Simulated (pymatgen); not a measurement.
# K₃VO₄: X-ray and neutron lines compared

K₃VO₄ (space group P2₁3, No. 198), with a = 8.277 Å (computed by DFT). The two patterns below are simulations from the same structure, for Cu Kα radiation (1.5418 Å) and neutrons of 2.0775 Å (without magnetic scattering). The axis d doesn’t depend on the wavelength, so lines of the same planes stand at the same place.

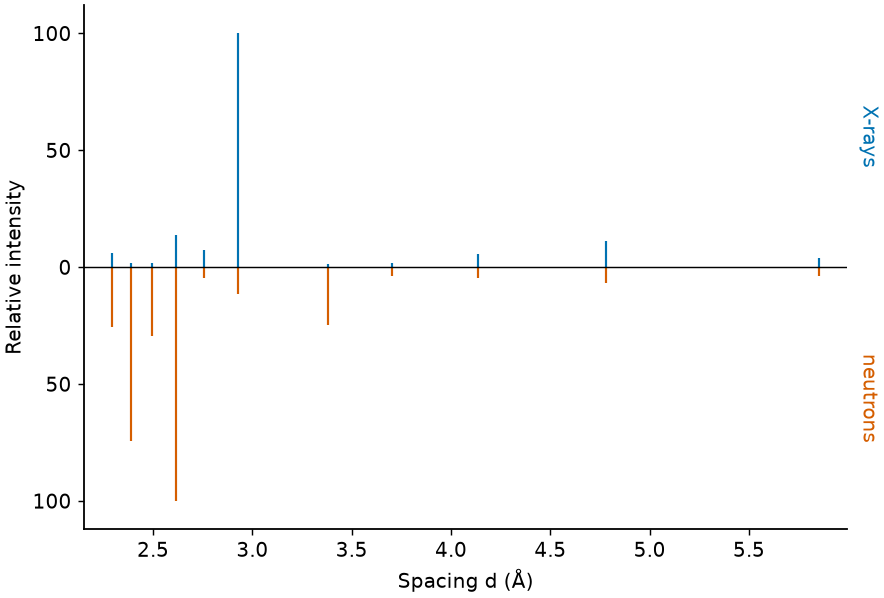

In the range that both cover, (220) (d = 2.926 Å) is the strongest line with X-rays and (301) (d = 2.617 Å) with neutrons. (301) goes from 14 % with X-rays to 100 % with neutrons. (220) goes from 100 % with X-rays to 11 % with neutrons. X-rays scatter from electrons, so V with 23 of them outweighs O with 8, and the atoms' scattering falls off towards small d. Neutrons scatter from nuclei, without such a fall-off, and with scattering lengths that have nothing to do with the number of electrons: −0.4 fm for V, 3.7 fm for K and 5.8 fm for O. The negative sign of V means a phase opposite to that of the other nuclei. Both patterns are scaled to their strongest line in the range shown; lines under about 1 % are missing. The structure is taken as given: this run doesn't tell whether it is the form that the compound takes at room conditions.

Measured cost of the runs behind these results (pymatgen, K3VO4), all on 1 thread of Arm Neoverse N1, shared host:

| run | wall time |
| --- | --- |
| X-ray powder pattern | 2.4 s |
| neutron powder pattern | 4.4 s |
